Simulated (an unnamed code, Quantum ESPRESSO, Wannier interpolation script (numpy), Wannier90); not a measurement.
# Ni: intrinsic Hall effects, part 2 of 2

How large a transverse current does the Berry curvature of Ni drive, and how does it follow the filling?

Quantum ESPRESSO and Wannier90; PBEsol, plane waves, spinors with spin–orbit coupling; Wannier interpolation.

So far. Step 10 (Berry-phase sums): On the meshes from coarse to fine the spin Hall component z:xy at 300 K reads 1308, 1322 and 1316 (hbar/e) S/cm. The last step changes it by under 1 %, so at the Fermi energy the sum has settled for this model.

### 10. Berry-phase sums (continued)

Touching points found near the Fermi energy:

```
     k1       k2       k3  lower band of the model  E - EF (eV)  Chern number (0: line or unresolved)
 0.1073   0.1073  -0.2609                       11       -0.014                                     0
-0.1073  -0.1073   0.2609                       11       -0.014                                     0
 0.3668   0.3668        0                       11       -0.015                                     1
 0.4731   0.4668  -0.0601                        8        0.072                                     0
-0.0054   0.3826   0.3881                       10        0.079                                    -1
 0.3826  -0.0054   0.3881                       10        0.079                                    -1
 0.3682   0.3682   0.2609                       11       -0.014                                     0
-0.3682  -0.3682  -0.2609                       11       -0.014                                     0
-0.1073  -0.3682        0                       11       -0.014                                     0
-0.3682  -0.1073        0                       11       -0.014                                     0
 0.4678   0.4719  -0.0603                        8        0.071                                     0
 0.1073   0.3682        0                       11       -0.014                                     0
 0.3682   0.1073        0                       11       -0.014                                     0
-0.3668  -0.3668        0                       11       -0.015                                    -1
-0.3675  -0.0526  -0.4201                        9       -0.092                                     0
-0.0526  -0.3675  -0.4201                        9       -0.092                                     0
 0.3673  -0.0528   0.3145                        9       -0.093                                     0
-0.0528   0.3673   0.3145                        9       -0.093                                     0
-0.0442   0.4558      0.5                        8        0.054                                    -1
 0.4558  -0.0442      0.5                        8        0.054                                    -1
-0.4006  -0.0326  -0.3875                        9       -0.081                                    -1
-0.0326  -0.4006  -0.3875                        9       -0.081                                    -1
   -0.4     -0.4        0                        8        0.039                                     1
 0.3783   0.3783        0                       10        0.005                                     0
-0.3783  -0.3783        0                       10        0.005                                     0
 0.0442  -0.4558     -0.5                        8        0.054                                     1
-0.4558   0.0442     -0.5                        8        0.054                                     1
 0.4651  -0.4756  -0.0105                        8        0.072                                     0
-0.4756   0.4651  -0.0105                        8        0.072                                     0
```

Lorentzian half width 0.1 eV; sound only where both levels lie in the frozen window. Table of interband conductivity by photon energy:

```
photon energy (eV)  Re xx = Re yy (S/cm)  Re zz (S/cm)  Re xy (S/cm)  Im xy (S/cm)
              0.00                  5110          5257          1269             0
              1.00                  5048          5049          -255            27
              2.00                  5326          5292           -53          -126
              3.00                  3670          3671           -13           -52
              4.00                  2525          2525            22           -60
              5.00                  4209          4213           102           -33
              6.00                  3951          3950           -20            15
```

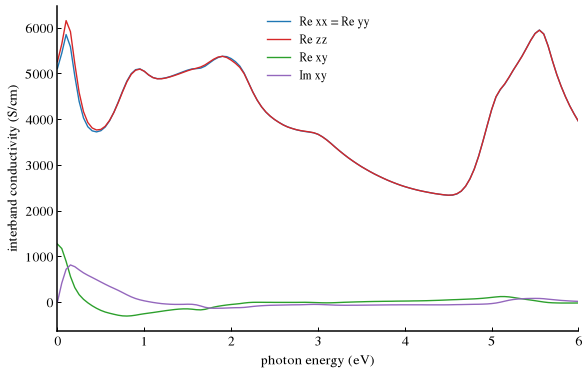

Interband conductivity against photon energy.

### 11. Spin Hall conductivity by postw90

postw90 gives one component by its own formula, as a check of size and sign.

w.win

```
(the same file with)
berry = true
berry_task = shc
shc_method = qiao
berry_kmesh = 42 42 42
shc_alpha = 1
shc_beta = 2
shc_gamma = 3
kubo_adpt_smr = false
kubo_smr_fixed_en_width = 0.1
fermi_energy_min = 17.3116
fermi_energy_max = 19.3116
fermi_energy_step = 0.1
```

On the command line:

```console
> OMP_NUM_THREADS=1 mpirun -n 4 postw90.x w > shc.out
```

T = 0 K, mesh [42, 42, 42]. Table of spin Hall conductivity, z:xy by shift of the Fermi energy, zero at the Fermi energy typed for the model:

```
shift of the Fermi energy (eV)  spin Hall conductivity, z:xy ((hbar/e) S/cm)
                        -1.000                                          72.6
                        -0.900                                           416
                        -0.800                                           988
                        -0.700                                           740
                        -0.600                                           303
                        -0.500                                           214
                        -0.400                                           241
                        -0.300                                           284
                        -0.200                                           381
                        -0.100                                           487
                         0.000                                          1098
                         0.100                                           862
                         0.200                                           838
                         0.300                                           521
                         0.400                                           326
                         0.500                                           235
                         0.600                                           182
                         0.700                                           161
                         0.800                                           133
                         0.900                                           112
                         1.000                                          98.8
```

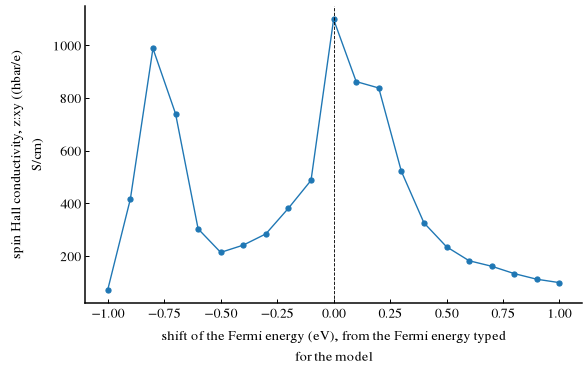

Spin Hall conductivity, z:xy, plotted against shift of the Fermi energy.

The scan is centred on the Fermi energy typed for the model. At zero temperature and on this coarse mesh it is a rough check: at zero shift it gives 1098, and the dense sum at 300 K gave 1316 for this component. The two also damp close pairs of states differently (0.1 and 0.02 eV), which matters where spin–orbit splittings are that small.

### 12. Size in conductance quanta

The volume an atom is 10.94 Å³, and its cube root, d = 2.22 Å, serves as a length scale. One conductance quantum over that length gives (e²/h)/d = 3.874×10⁻⁵ S / 2.22×10⁻⁸ cm = 1745 S/cm. The computed 2301 S/cm is 1.32 of that. For a sample with a resistivity of 50 μΩ cm (σ = 2×10⁴ S/cm, a value assumed for the example) the Hall angle would be 2301/20000 = 12 %.

### 13. Summary of results

| Item | Value |
| --- | --- |
| state | ferromagnetic |
| anomalous Hall conductivity at 300 K (yz, zx, xy) | 0, 0, 2301 S/cm |
| anomalous Nernst conductivity at 300 K | 0, 0, -1.7 A/(m K), in doubt |
| spin Hall conductivity z:xy (spin:current,field) at 300 K | 1316 (hbar/e) S/cm |
| Wannier functions | 18, miss along the path 14 meV r.m.s. near the Fermi energy |

What this shows: At 300 K the intrinsic Hall conductivity along the spin axis is 2301 S/cm. The spin Hall conductivity z:xy is 1316 (hbar/e) S/cm, of the size found in the strongest spin Hall conductors. Within ±1.0 eV this spin Hall component is largest in size, about 1316, with the Fermi energy shifted by 0.00 eV; away from zero shift the mesh wasn't checked. In doubt: the Nernst value (not converged in the mesh). A shift of the Fermi energy by ±0.1 eV moves the largest component between 1215 and 2301 S/cm, so doping, disorder or another functional can change it much. The curvature is concentrated in small spots (up to 526 Å² on the map), which is why the sums need dense meshes. The search found 11 touching points with a Chern number within 0.2 eV of the Fermi energy; their charges sum to -3, so the list is not whole. In the results only the spin Hall component with the spin along the moments is given; where spin–orbit splittings are small, it also hangs on the damping of close pairs (0.02 eV here). Only the intrinsic part is computed; wherever there are carriers, scattering adds side-jump and skew parts of either sign. The typed magnetic state was kept.

Computed beside measured (counted along the magnetisation):

```
   run  computed (S/cm)  measured  ratio
PBEsol            -2301      -646   3.56
```

How well it matches: The last run gives 3.56 of the measured value, a clear miss. The cited paper computes -2203 S/cm itself, close to the value here, so the miss is not peculiar to this run. The direction of the moments in the measurement isn't matched here. Measured values hold side-jump and skew-scattering parts, disorder and temperature, and differ between samples; the intrinsic part is sensitive to where the functional puts states near the Fermi energy.

[Logs and program files are shortened in this print: banners, set-up blocks, solver, clock and traceback lines can be left out without a mark of their own.]

[Logs are printed without paths, hosts, clocks, repeated set-up lines and the standing remarks that a program may print on its own settings, such as how far it seeks lower states.]

[Hosts, paths, dates, database ids (printed as entryN), source tags and the programs' standing remarks are cut or masked in the printed files.]

[Where a cell is said to come from a database of computed structures, the database is the Materials Project.]

[Lattice constants of own cells that a recipe calls measured were typed without a cited source.]

[This study's Quantum ESPRESSO runs used version 7.5.]
